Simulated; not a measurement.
# Charge states of V_Na in NaF

A Na vacancy (V_Na) in NaF (Fm3̄m), in a supercell of 54 atoms, by PBEsol. Zero on the horizontal axis is the valence edge.

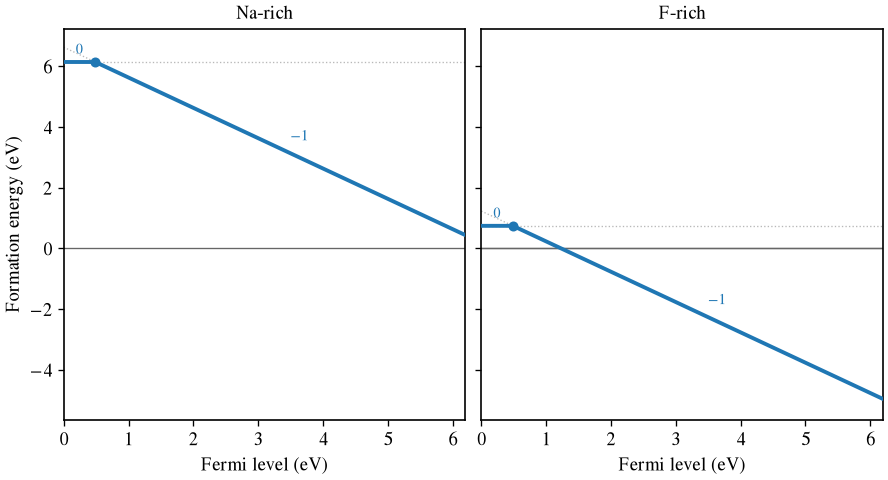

As the Fermi level rises through the gap, the lowest state goes 0 → −1. The transition level is ε(0/−1) = 0.49 eV above the valence edge. Going from Na-rich to F-rich conditions lowers all formation energies by 5.40 eV and leaves the transition levels where they are. Dotted lines continue the other charge states. Under F-rich conditions the energy falls below zero for some positions of the Fermi level, where the crystal would take up the defect by itself. Compounds other than the host aren't considered in these limits. Charge states from 0 to −1 were run. Charged states carry corrections for the periodic images and the potential's zero, of up to 0.62 eV. The gap of 6.20 eV is that of PBEsol, which is as a rule too small; with a hybrid functional levels can move by an eV or more too.

Values given without a source come from calculations.

Wall times in the study that this comes from, which may hold more runs than are used here, all on 4 threads of Arm Neoverse V1, shared host:

| run | level | formula | atoms | charge | k-mesh | cutoff | wall time |
| --- | --- | --- | --- | --- | --- | --- | --- |
| SCF | PBEsol | NaF | 2 | 0 | 10×10×10 | 420 eV | 0.52 s |
| SCF | PBEsol | NaF | 54 | 0 | 1×1×1 | 420 eV | 4.7 s |
| relaxation of atoms | PBEsol | Na26F27 | 53 | -1 | 1×1×1 | 420 eV | 18 s |
| relaxation of atoms | PBEsol, spin-polarised | Na26F27 | 53 | 0 | 1×1×1 | 420 eV | 86 s |
| SCF | PBEsol | NaF | 2 | 0 | 3×3×3 | 420 eV | 0.3 s |
| SCF, from a saved state | PBEsol | Na26F27 | 53 | -1 | 1×1×1 | 420 eV | 4 s |
| SCF, from a saved state | PBEsol, spin-polarised | Na26F27 | 53 | 0 | 1×1×1 | 420 eV | 29 s |
| SCF and fields at the nuclei, from a saved state | PBEsol, spin-polarised | Na26F27 | 53 | 0 | 1×1×1 | 420 eV | 17 s |
| SCF and bands | PBEsol | NaF | 2 | 0 | 3×3×3 | 420 eV | 0.65 s |
| place-levels (post-processing) | PBEsol | Na26F27 | 53 | 0 | – | – | 0.21 s |

Each time is that of one step. Some steps read the files of earlier runs, which need not all be listed here.
